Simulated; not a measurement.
System: Zr$_{2}$Ge$_{2}$W, space group P-6m2 (No. 187), 5 atoms in the cell.

```cif
data_structure
_symmetry_space_group_name_H-M 'P-6m2'
_symmetry_Int_Tables_number 187
_cell_length_a 4.4842
_cell_length_b 4.4842
_cell_length_c 5.8761
_cell_angle_alpha 90.000
_cell_angle_beta 90.000
_cell_angle_gamma 120.000
_cell_volume 102.33
loop_
_atom_site_label
_atom_site_type_symbol
_atom_site_symmetry_multiplicity
_atom_site_Wyckoff_symbol
_atom_site_fract_x
_atom_site_fract_y
_atom_site_fract_z
_atom_site_occupancy
Zr1 Zr 2 h 0.33333 0.66667 0.25794 1
Ge1 Ge 1 e 0.66667 0.33333 0.00000 1
Ge2 Ge 1 a 0.00000 0.00000 0.00000 1
W1 W 1 b 0.00000 0.00000 0.50000 1
```

Level of theory: DFT PBE, scalar-relativistic, plane waves, PAW, no spin polarisation, 12×12×6 k mesh, 420 eV cutoff, Gaussian smearing of 0.1 eV.

What will the band structure and density of states look like? The path is Γ–M–K–Γ–A–L–H–A|L–M|H–K.

A metal: 3 bands cross the Fermi level along this path. The last band that the electron count would fill rises to 0.29 eV above the Fermi level between M and K, leaving holes there, and the next band dips to 0.36 eV below it between Γ and A, holding electrons: an overlap of 0.66 eV. At M the nearest levels lie 0.29 eV below and 0.17 eV above the Fermi level. The density of states at the Fermi level isn't well fixed here: it changes fast, and within 0.3 eV it runs from 3.3 to 7.2 per eV and cell.

The structure is an invented one, so it need not be a known or stable phase. Spin-orbit coupling is left out, which matters for W.

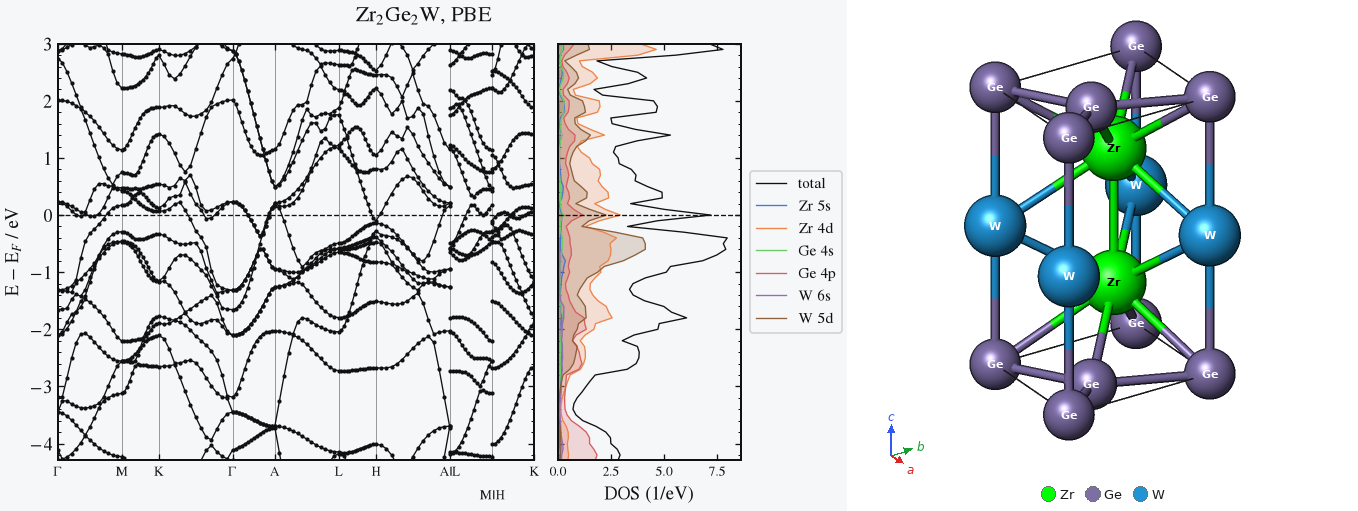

Band structure and density of states, beside the structure. Energies are counted from the Fermi level. The partial curves are projected on Löwdin-orthogonalised atomic shells.

The PBE single point behind this (5 atoms in its input) took 4 min of wall time on one thread of Intel Xeon at 2.5 GHz (Skylake/Cascade Lake), with a peak memory of 0.7 GiB. Command: `dft run input.yaml --threads 1 --pin off --max-ram 2560MiB --backend cpu --events-out ev --progress --plain --runs-dir out`. The host was shared, so the time is rough. The program was a development build.
